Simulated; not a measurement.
# CoO: a series of runs, part 3 of 4

A sequence of runs on CoO, in the order made. Open shells can settle in several states, so each run is read by itself.

DFT PBEsol, scalar-relativistic, plane waves, PAW. The steps go on from the part before.

**4. B put at a hollow Co-Co site**

The input, input.yaml:

```yaml
crystal:
  lattice:
    - [2.9464519542, 0.0, 0.0]
    - [0.0, 2.9464519542, 0.0]
    - [0.0, 0.0, 25.2503684717]
  atoms:
    - { symbol: Co, position: [0.5, 0.5, 0.336628751], spin: 2.56 }
    - { symbol: O, position: [0.0, 0.0, 0.336628751], spin: 0.32 }
    - { symbol: Co, position: [0.0, 0.0, 0.419140662], spin: 2.74 }
    - { symbol: O, position: [0.5, 0.5, 0.419140662], spin: 0.4 }
    - { symbol: Co, position: [0.5, 0.5, 0.5109490973], spin: 2.67 }
    - { symbol: O, position: [0.0, 0.0, 0.5013158559], spin: 0.41 }
    - { symbol: Co, position: [0.0, 0.0, 0.5819236581], spin: 2.6 }
    - { symbol: O, position: [0.5, 0.5, 0.5909722524], spin: 0.36 }
    - { symbol: B, position: [0.0, 0.5, 0.641664582], spin: 1.0 }
basis:
  ecutwfc: 420
kpoints:
  mp_grid: { grid: [10, 10, 1] }
hamiltonian:
  xc: pbesol
scf:
  occupations: { method: gaussian, width: 0.1 }
output:
  forces: true
  eigenvalues: true
  populations: true
  write_density: true
  write_potential: true
  elf: true
  volumetric_format: npy
magnetization:
  spin_polarized: true
relax:
  adjacent_minimum: "off"
  f_tol: 0.03
  max_steps: 70
  constraints: [{ sites: [0, 1, 2, 3] }]
efield:
  axis: 3
  dipole_correction: true
  ramp_width: 0.04
```

The run is started by

```sh
dft run input.yaml --threads 2 --pin off --max-ram 5120MiB --backend cpu --events-out ev --progress --plain --runs-dir out
```

Output:

```text
Warning: RAYON_NUM_THREADS=2 ignored (pool sized by the plan → 2); use --threads N
Engine: dft, aarch64-unknown-linux-gnu
Pseudopotentials: kind: paw
Pseudopotential: Co, paw, valence charge 17, recommended cutoff 420 eV (normal), Co.paw
Pseudopotential: O, paw, valence charge 6, recommended cutoff 420 eV (normal), O.paw
Pseudopotential: B, paw, valence charge 3, recommended cutoff 420 eV (normal), B.paw
Functional definition: PBEsol
  exchange = pbesol_x
  correlation = pbesol_c
Crystal: 9 atoms, lattice volume = 219.213 Å³
Basis set: ecut = 420 eV, 4193 PW (Γ), exchange–correlation on 40×40×360 points (8 copies of the dense FFT grid, shifted against one another)
Bands: 65, of which v1, the nominal top of the filled ones, is band 48 counted from 1 (47 counted from 0)
Symmetry: 4 space group operations
k-points: 36 of 100
Non-local potential: Co, projectors of the file, l = 0: 3, l = 1: 2, l = 2: 3, l = 3: 1
Non-local potential: O, projectors of the file, l = 0: 2, l = 1: 2, l = 2: 1
Non-local potential: B, projectors of the file, l = 0: 2, l = 1: 2, l = 2: 1
PAW form: soft (Blöchl's): semilocal exchange-correlation on the pseudo side does not see the compensation charge
PAW frozen core: Co, regenerated for the run's functional, and the local potential with it (the file was generated under x = pbe(κ = 0.804, μ = 0.2195149727645171), c = pbe(β = 0.06672455060314922))
PAW frozen core: O, regenerated for the run's functional, and the local potential with it (the file was generated under x = pbe(κ = 0.804, μ = 0.2195149727645171), c = pbe(β = 0.06672455060314922))
PAW frozen core: B, regenerated for the run's functional, and the local potential with it (the file was generated under x = pbe(κ = 0.804, μ = 0.2195149727645171), c = pbe(β = 0.06672455060314922))
PAW one-centre angular grid: Co, 590 points (default); XC on 64 Gauss nodes
PAW one-centre angular grid: O, 110 points (default); XC on 64 Gauss nodes
PAW one-centre angular grid: B, 110 points (default); XC on 64 Gauss nodes
Initial density: superposition of atomic densities (neutral atoms: chi_scale 0, normalization atom)
Starting moments: Σ|m| = 13.06 μB on 9 of 9 sites
Initial wavefunctions: pseudopotential atomic-orbital guess
Functional: x = pbesol(κ = 0.804, μ = 0.12345679012345678), c = pbesol(β = 0.046)
iter 1 solved again at ethr=2.93e-3 eV; its pass at ethr=3.10e-3 eV (dr2=2.78e0 eV) is discarded
SCF iter   1: F=—  HF=-22745.148071 eV  |F-HF|=—  |Δ(HF+E_count)|=         —  Δρ=2.92e-2 (↑2.43e-2 ↓2.92e-2)  dr2=2.78e0  dr2_m=7.66e-1  M=11.330 μB ∫|m|=11.365 μB  β_m=1.00  ethr=2.93e-3  p=0.000 e·Å  D=2.41e-6 V/Å  ΔV_dip=-0.00 eV  dr2_dipole=2.83e-2  V_vac-E_F(+/−)=5.48/5.48 eV  ⟨swp⟩=1.5  Hψ=28261  notcnv=0
Mixer restart at iter 1: flushing history
efield: sawtooth ramp at fractional position 0.9691 (placed from the atoms, in the widest stretch of the axis that holds none; the zero of the levels goes with the place), width 0.0400; the density the first Hamiltonian is built on has a dipole p = 0.000 e·Å; the dipole correction subtracts the counter field D = 2.41e-6 V/Å, which shifts the + side's vacuum level by -0.00 eV against the − side's; the planar-averaged density in the ramp window peaks in size at 1.3e-5 e/Å³
preconditioner: auto → LDOS  [metal: Δε(μ)=0.008 eV  Ē_g=10.560 eV  σ=0.100 eV  W_gap=0.04  n_scr=54 (ndim 8)  ℏωp=19.9 eV  f_vac=0.574  D(μ)=12.83/eV (n_scr^D=138)]
spin=Collinear: LDOS preconditioning applied to the charge; magnetization (m = ρ↑ − ρ↓) channel mixes plain (no charge-response kernel on spin).
SCF iter   2: F=—  HF=-22751.067761 eV  |F-HF|=—  |Δ(HF+E_count)|=    5.92e0  Δρ=1.38e-2 (↑1.35e-2 ↓1.38e-2)  dr2=1.29e0  dr2_m=1.89e-2  M=11.077 μB ∫|m|=11.294 μB  β_m=0.40  ethr=2.93e-3  p=-0.017 e·Å  D=-1.41e-2 V/Å  ΔV_dip=0.36 eV  dr2_dipole=2.29e-2  V_vac-E_F(+/−)=5.39/5.03 eV  ⟨swp⟩=2.8  Hψ=10328  notcnv=0  defer=113
density mixer auto → msr1: a metal under ldos (density of states about μ 2.85 of a free-electron gas's, 54 screened modes)
SCF iter   3: F=—  HF=-22756.227744 eV  |F-HF|=—  |Δ(HF+E_count)|=    5.16e0  Δρ=1.27e-2 (↑1.27e-2 ↓6.89e-3)  dr2=2.61e-1  dr2_m=1.10e-1  M=10.810 μB ∫|m|=11.181 μB  β_m=0.70  ethr=1.36e-3  p=-0.041 e·Å  D=-3.38e-2 V/Å  ΔV_dip=0.85 eV  dr2_dipole=1.44e-4  V_vac-E_F(+/−)=5.37/4.52 eV  ⟨swp⟩=2.8  Hψ=8153  notcnv=0  defer=514
SCF iter   4: F=—  HF=-22757.775722 eV  |F-HF|=—  |Δ(HF+E_count)|=         —  Δρ=1.05e-2 (↑6.30e-3 ↓1.05e-2)  dr2=2.28e-1  dr2_m=1.31e-1  M=10.645 μB ∫|m|=10.898 μB  β_m=0.70  ethr=2.74e-4  p=-0.063 e·Å  D=-5.17e-2 V/Å  ΔV_dip=1.31 eV  dr2_dipole=8.46e-2  V_vac-E_F(+/−)=5.55/4.24 eV  ⟨swp⟩=2.4  Hψ=8432  notcnv=0  defer=539
SCF iter   5: F=—  HF=-22757.834643 eV  |F-HF|=—  |Δ(HF+E_count)|=   5.89e-2  Δρ=2.70e-3 (↑2.70e-3 ↓2.66e-3)  dr2=1.75e-2  dr2_m=1.27e-2  M=10.640 μB ∫|m|=10.880 μB  β_m=0.81  ethr=2.40e-4  p=-0.079 e·Å  D=-6.51e-2 V/Å  ΔV_dip=1.64 eV  dr2_dipole=5.71e-3  V_vac-E_F(+/−)=5.64/3.99 eV  ⟨swp⟩=2.1  Hψ=7322  notcnv=0  defer=550
SCF iter   6: F=—  HF=-22757.841772 eV  |F-HF|=—  |Δ(HF+E_count)|=   7.13e-3  Δρ=2.26e-3 (↑1.06e-3 ↓2.26e-3)  dr2=1.33e-2  dr2_m=1.71e-3  M=10.634 μB ∫|m|=10.855 μB  β_m=0.66  ethr=1.84e-5  p=-0.085 e·Å  D=-6.99e-2 V/Å  ΔV_dip=1.77 eV  dr2_dipole=7.98e-4  V_vac-E_F(+/−)=5.67/3.90 eV  ⟨swp⟩=3.1  Hψ=9879  notcnv=0  defer=537
SCF iter   7: F=—  HF=-22757.838021 eV  |F-HF|=—  |Δ(HF+E_count)|=   3.75e-3  Δρ=5.89e-4 (↑5.25e-4 ↓5.89e-4)  dr2=4.87e-4  dr2_m=5.24e-4  M=10.639 μB ∫|m|=10.860 μB  β_m=0.83  ethr=1.40e-5  p=-0.085 e·Å  D=-6.99e-2 V/Å  ΔV_dip=1.76 eV  dr2_dipole=1.68e-4  V_vac-E_F(+/−)=5.67/3.90 eV  ⟨swp⟩=2.6  Hψ=8567  notcnv=0  defer=535
SCF iter   8: F=—  HF=-22757.838505 eV  |F-HF|=—  |Δ(HF+E_count)|=   4.84e-4  Δρ=3.83e-4 (↑1.96e-4 ↓3.83e-4)  dr2=4.68e-4  dr2_m=4.69e-5  M=10.637 μB ∫|m|=10.858 μB  β_m=0.78  ethr=5.12e-7  p=-0.084 e·Å  D=-6.94e-2 V/Å  ΔV_dip=1.75 eV  dr2_dipole=3.14e-5  V_vac-E_F(+/−)=5.66/3.90 eV  ⟨swp⟩=2.7  Hψ=9275  notcnv=0  defer=534
SCF iter   9: F=—  HF=-22757.838449 eV  |F-HF|=—  |Δ(HF+E_count)|=   5.63e-5  Δρ=1.32e-4 (↑8.88e-5 ↓1.32e-4)  dr2=4.77e-5  dr2_m=6.34e-6  M=10.638 μB ∫|m|=10.859 μB  β_m=0.73  ethr=4.92e-7  p=-0.084 e·Å  D=-6.95e-2 V/Å  ΔV_dip=1.76 eV  dr2_dipole=8.66e-7  V_vac-E_F(+/−)=5.65/3.90 eV  ⟨swp⟩=2.0  Hψ=7974  notcnv=0  defer=535
SCF iter  10: F=—  HF=-22757.838448 eV  |F-HF|=—  |Δ(HF+E_count)|=   6.83e-7  Δρ=5.88e-5 (↑2.53e-5 ↓5.88e-5)  dr2=3.70e-6  dr2_m=2.45e-6  M=10.639 μB ∫|m|=10.860 μB  β_m=0.85  ethr=5.02e-8  p=-0.084 e·Å  D=-6.94e-2 V/Å  ΔV_dip=1.75 eV  dr2_dipole=3.83e-8  V_vac-E_F(+/−)=5.65/3.90 eV  ⟨swp⟩=2.6  Hψ=8639  notcnv=0  defer=535
SCF iter  11: F=-22757.838445 eV  HF=-22757.838452 eV  |F-HF|=7.01e-6  |Δ(HF+E_count)|=   3.96e-6  Δρ=4.08e-5 (↑1.00e-5 ↓4.08e-5)  dr2=6.46e-6  dr2_m=8.66e-7  M=10.639 μB ∫|m|=10.860 μB  ethr=3.89e-9  p=-0.084 e·Å  D=-6.94e-2 V/Å  ΔV_dip=1.75 eV  dr2_dipole=1.66e-6  V_vac-E_F(+/−)=5.65/3.90 eV  ⟨swp⟩=21.6  Hψ=47986  notcnv=0
SCF 1 converged in 11 iterations: F = -22757.838445 eV  dr2 = 6.46e-6
relax step   1: F+E_penalty+E_count = -22757.83844478 eV  Δ(F+E_penalty+E_count) = +0.000e0 eV  max|allowed force component| = 1.433e0 eV/Å  Δτ_max = 0.0000 Å  (11 SCF iters, dr2 threshold 2.25e-5 eV, accepted)
[... from here on, the SCF cycles and remarks between the steps are left out ...]
relax step   2: F+E_penalty+E_count = -22757.93212408 eV  Δ(F+E_penalty+E_count) = -9.368e-2 eV  max|allowed force component| = 1.346e0 eV/Å  Δτ_max = 0.0515 Å  (8 SCF iters, dr2 threshold 1.00e-4 eV, accepted)
relax step   3: F+E_penalty+E_count = -22758.26714659 eV  Δ(F+E_penalty+E_count) = -3.350e-1 eV  max|allowed force component| = 6.321e-1 eV/Å  Δτ_max = 0.1941 Å  (10 SCF iters, dr2 threshold 1.00e-4 eV, accepted)
relax step   4: F+E_penalty+E_count = -22758.35307303 eV  Δ(F+E_penalty+E_count) = -8.593e-2 eV  max|allowed force component| = 7.571e-1 eV/Å  Δτ_max = 0.1121 Å  (9 SCF iters, dr2 threshold 8.81e-5 eV, accepted)
relax step   5: F+E_penalty+E_count = -22758.42435190 eV  Δ(F+E_penalty+E_count) = -7.128e-2 eV  max|allowed force component| = 9.093e-1 eV/Å  Δτ_max = 0.1949 Å  (11 SCF iters, dr2 threshold 1.00e-4 eV, accepted)
relax step   6: F+E_penalty+E_count = -22758.47804756 eV  Δ(F+E_penalty+E_count) = -5.370e-2 eV  max|allowed force component| = 3.308e-1 eV/Å  Δτ_max = 0.1283 Å  (10 SCF iters, dr2 threshold 1.00e-4 eV, accepted)
relax step   7: F+E_penalty+E_count = -22758.48014850 eV  Δ(F+E_penalty+E_count) = -2.101e-3 eV  max|allowed force component| = 2.275e-1 eV/Å  Δτ_max = 0.0947 Å  (9 SCF iters, dr2 threshold 1.45e-5 eV, accepted)
relax step   8: F+E_penalty+E_count = -22758.48068481 eV  Δ(F+E_penalty+E_count) = -5.363e-4 eV  max|allowed force component| = 2.188e-1 eV/Å  Δτ_max = 0.0102 Å  (6 SCF iters, dr2 threshold 6.85e-6 eV, accepted)
relax step   9: F+E_penalty+E_count = -22758.48151042 eV  Δ(F+E_penalty+E_count) = -8.256e-4 eV  max|allowed force component| = 2.108e-1 eV/Å  Δτ_max = 0.1933 Å  (9 SCF iters, dr2 threshold 2.26e-5 eV, accepted)
relax step  10: F+E_penalty+E_count = -22758.48563033 eV  Δ(F+E_penalty+E_count) = -4.120e-3 eV  max|allowed force component| = 1.040e-2 eV/Å  Δτ_max = 0.0800 Å  (7 SCF iters, dr2 threshold 4.11e-5 eV, accepted)
relax step  11: F+E_penalty+E_count = -22758.48567463 eV  Δ(F+E_penalty+E_count) = -4.430e-5 eV  max|allowed force component| = 1.048e-2 eV/Å  Δτ_max = 0.0000 Å  (6 SCF iters, accepted)
WARN: The output density's exchange-correlation potential varies sharply where the density is thin. Do not read a vacuum level from v_tot or v_xc, or from such a field of the output density. On a cell that repeats whose density bears no net charge and no dipole along the vacuum's axis use v_es (v_loc + v_h of the components); under efield.dipole_correction with no amplitude use v_es + v_field, which holds any external_charges[].barrier, or the levels of the report's work_function block, which leave it out; under a non-zero efield.amplitude the vacuum is tilted and has no level; on a cell that repeats and bears such a dipole with no correction it is tilted too, and efield.dipole_correction with no amplitude gives each side of its ramp a level where efield: is served; in a cell that repeats whose density bears a net charge (total_charge, or a fill off its count) it is curved and has none; of a slab under crystal.periodic whose density bears no net charge use v_es, which has a level on each side, short of where the two are joined; of another it falls or rises all the way out and has none; of a slab beside external_charges read slab_vacuum_level instead, which it has where they leave it neutral. The grid or the basis barely resolves most such structure, and the values can differ between equally converged runs; as a rule a tighter scf.convergence.dr2_threshold does not remove it. Where the density itself ripples (under the LDA too) a higher basis.ecutwfc lessens it. The files hold the spikes' plane waves up to the density's cutoff. Files: v_tot_of_output_density and the like, and their columns of v_z.tsv (output.write_potential); v_xc_of_output_density and the like, and their columns of v_comp_z.tsv (output.write_potential_components). Measured: with its Gaussian average of σ = 0.25 Å subtracted twice, the exchange-correlation potential is over 0.1 eV at 1841 of the grid points where the equally averaged density (valence and model cores) is under 1e-3 e/Å³, and 1.50 eV at the most among them, at an averaged density of 2.7e-7 e/Å³. The input density's (outcome.potential() and, of a run that writes arrays, v_tot and v_xc) is over 0.1 eV, so measured, at 555 points of its own thin density, 1.12 eV at the most. See output.write_potential in the manual, Limitations
WARN: an SCF from ferrimagnetic starting moments (-2.56, 0.32, 2.74, 0.40, 2.67, 0.41, 2.60, 0.36, 1.00 Bohr magnetons, atom by atom) was not made, by what the run has read of turns of its moments that order reads lower: the deck asks for what bars it, or types moments that do (magnetization.spin_polarized, in the input reference, names some of the keys), or the run goes by scf.lower_state_search: light, the default, which as a rule tries one only behind a close that has lost an order of both signs, or on which an open d or half-filled 4f shell of a PAW file has lost a moment that was set nearer to Hund's than to what is left; or, under a Hubbard U, one that names an f shell that the input leaves bare beside given moments, or a larger moment for a shell of low spin that is given one. standard, with a start from the atoms, tries one behind each close (in a relaxation, ahead of its steps or at their end). To set out from that order, type those moments (crystal.atoms[].spin; where shells were raised to Hund's moment, beside crystal.symmetry.detect: false) under scf.lower_state_search: light. The bands of the close that named these starting moments, or of the one ahead of a search that led to it (under cold or Methfessel-Paxton smearing those of the Gaussian ahead of it) read a cost of -67.47 meV for the turn to them, carried on from a small turn (-67.47 by the pairs of d shells alone)
SCF converged after 6 iterations
Magnetization: 7.9968 μB (51.4984 up, 43.5016 down)
Absolute magnetization: 8.7251 μB (∫|ρ↑−ρ↓|, with the PAW one-centre terms)
Spin contamination: 0.3328 ħ² per cell (⟨S²⟩ above its minimum at these occupations)
Per-site moments (μB) at R_I (Å): [(2.296529222501727, 0.8594256643723235), (0.2800861651137836, 0.8594256643723235), (2.362054933256578, 0.8594256643723235), (0.3145860101579842, 0.8054992011657335), (2.296561963517244, 0.8054992011657335), (0.25304136441837255, 0.7984286097819753), (-0.2312270289075144, 0.7567533153627283), (-0.008853716797280108, 0.7216098473328042), (-0.008838428243653426, 0.7216098473328042)]
Free energy (F): -22758.485675 eV
Harris-Foulkes:  -22758.485675 eV  (|F-HF|=6.14e-8)
Internal energy: -22758.434639 eV  (E = F + TS)
E sigma→0 (E₀):  -22758.460157 eV
Entropy (-TS):   -0.051035 eV (-5.671 meV/atom)
Fermi energy:    2.483355 eV
Dipole field:    D = -0.047185 V/Å  (p = -0.057162 e·Å, saw-weighted, corrected)
Work function:   Φ+ = 5.0482 eV   Φ− = 3.8568 eV
Levels:          The Fermi level and band energies are counted from a zero that moves with the ramp; work functions are not
--- Per-component energies (eV) ---
  E_band       = -2286.748112
  E_kinetic    = 2526.999072
  E_local      = -183999.418595  (includes V_loc(G=0)·N_el)
  E_nonlocal   = 2076.257424
  E_hartree    = 90219.988798
  E_xc         = -938.220009
  E_vxc        = -1208.867054  (∫ρ·V_xc dr)
  E_paw        = -6632.295063  (= ΣΔE_a)
  E_vpaw       = -2119.299638  (= ΣTr[D̂ρ^β])
  E_aug_tail   = 0.009726  (compensation charges beyond the density's cutoff)
  E_efield     = 0.001349  (sawtooth field / dipole correction)
  E_vefield    = -2.387443  (∫n·V_field dr)
  E_ewald      = 73987.333120
  E_core_change = 0.909540  (= ΣΔE_core)
  E_smearing   = -0.051035  (= −TS)
  E_closure    = -0.000000  (closes the sum)
  Σ components = -22758.485675   (vs F -22758.485675, Δ=0.00e0)
--- Forces (eV/Å), atoms counted from 1 ---
  atom   1  Co     0.00000000     0.00000000     0.00755554
  atom   2  O      0.00000000     0.00000000    -0.09668679
  atom   3  Co     0.00000000     0.00000000     0.06836563
  atom   4  O      0.00000000     0.00000000     0.03352361
  atom   5  Co     0.00000000     0.00000000    -0.01047553
  atom   6  O      0.00000000     0.00000000    -0.00326638
  atom   7  Co     0.00000000     0.00000000     0.00857572
  atom   8  O      0.00000000     0.00000000    -0.00502499
  atom   9  B      0.00000000     0.00000000    -0.00251967
  max |Σ_I F_I| component: 4.71e-5 eV/Å
--- Band table (eV; the first three rows and the last of 72) ---
  k-point 0 ↑: bands = ["-94.0387", "-94.0131", "-93.9300", "-92.0090", "-57.4834", "-57.4713", "-57.4656", "-57.4575", "-57.4473", "-57.4425", "-57.4321", "-57.4191", "-57.1170", "-55.6915", "-55.5614", "-55.2376", "-18.9302", "-18.2217", "-17.1875", "-16.9516", "-5.4544", "-5.1120", "-4.4840", "-4.1586", "-2.9495", "-2.7809", "-2.4916", "-2.4905", "-1.9466", "-1.8446", "-1.6594", "-1.5057", "-1.4891", "-1.4867", "-1.1986", "-0.7875", "-0.7309", "-0.5851", "-0.5233", "-0.3709", "-0.2587", "-0.2535", "0.1862", "0.3672", "0.5211", "0.5247", "0.6249", "0.7732", "0.8394", "0.8762", "1.3242", "1.7488", "2.0703", "3.2556", "4.4101", "5.2346", "6.4142", "7.0381", "7.4423", "7.7190", "8.6161", "8.7189", "9.5278", "9.6073", "10.7771"]
[... 3 lines left out ...]
--- Relaxed structure (11 steps of the walk, 11 accepted, 0 SCFs on fresh bases) ---
  F+E_penalty+E_count = -22758.48567463 eV   max|allowed force component| = 1.048e-2 eV/Å
  atoms:
    - { symbol: Co, position: [0.5, 0.5, 0.33662875099999995] }
    - { symbol: O, position: [0.0, 0.0, 0.33662875099999995] }
    - { symbol: Co, position: [0.0, 0.0, 0.419140662] }
    - { symbol: O, position: [0.5, 0.5, 0.419140662] }
    - { symbol: Co, position: [0.5, 0.5, 0.4964751903395734] }
    - { symbol: O, position: [0.0, 0.0, 0.5150462199059374] }
    - { symbol: Co, position: [0.0, 0.0, 0.591701913494398] }
    - { symbol: O, position: [0.5, 0.5, 0.5976395114716035] }
    - { symbol: B, position: [0.0, 0.5, 0.6349982420426545] }
--- Löwdin populations: 9 sites ---
  site symbol       q [e]    m [muB]
     0     Co     15.9581     2.4004
     1      O      6.9274     0.3657
     2     Co     16.0169     2.3972
     3      O      6.9182     0.4338
     4     Co     15.9922     2.4044
     5      O      6.9039     0.3202
     6     Co     16.2348    -0.2527
     7      O      6.5089    -0.0147
     8      B      2.9928    -0.0370
  spilling = 0.005757 (of n_electrons = 95.000000)
```

Caution: the run may have ended on a state that is not the lowest.

Run time: 13 min. Hardware: 2 threads of Arm Neoverse V2, shared host; peak memory 1 GiB.

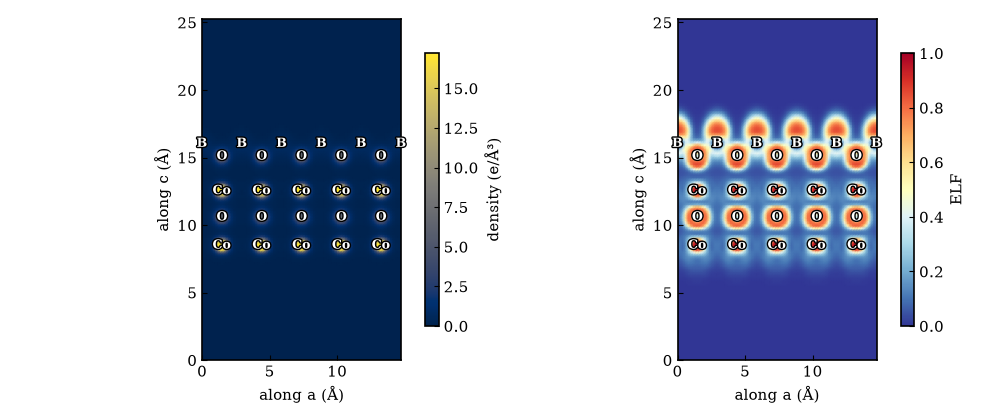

Density (left) and ELF (right) in a lattice plane of the grid's cell (edges 2.95 and 25.25 Å, at 0.500 of the third edge), which holds Co and O and B. Only atoms in the plane are labelled; the density scale stops at 17.22 e/Å³. Both are smooth fields of the valence electrons: close to the nuclei they are not physical.

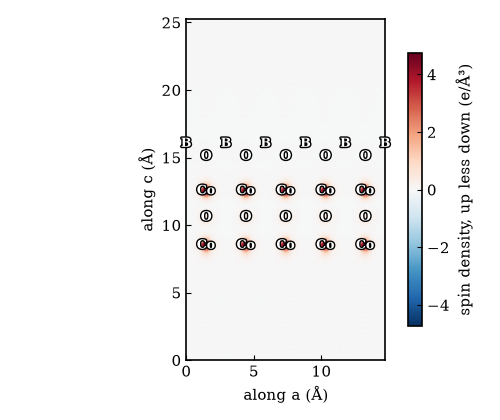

Spin density in a lattice plane of the grid's cell (edges 2.95 and 25.25 Å, at 0.500 of the third edge), which holds Co and O and B.

The highest ELF values outside the cores: 0.91 beside B, off the lines to its neighbours, 0.8 Å from B; 0.86 in the shell around O, 0.6 Å from O; 0.82 beside O, off the lines to its neighbours, 0.6 Å from O.

(Continued in part 4 of 4.)
